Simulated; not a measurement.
# Atomic motion in the optical modes of TiAl₃

TiAl₃ (space group I4/mmm, No. 139), with a = 3.815 Å and c = 8.554 Å. Drawn is one of the zone-centre modes. The arrows give direction and relative size of each atom's displacement. Modes computed with PBEsol by linear response, at the computed lattice constants.

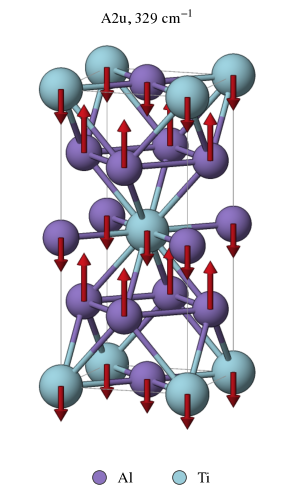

The A2u mode at 329 cm⁻¹: Al has 73 % of the kinetic energy.

The run says nothing on whether this crystal structure is the stable one.

Run time: 1.8 min on 4 threads of Arm Neoverse V1, shared host (DFPT phonons, PBEsol, TiAl3, 4 atoms, k-mesh 16×16×16, cutoff 420 eV).
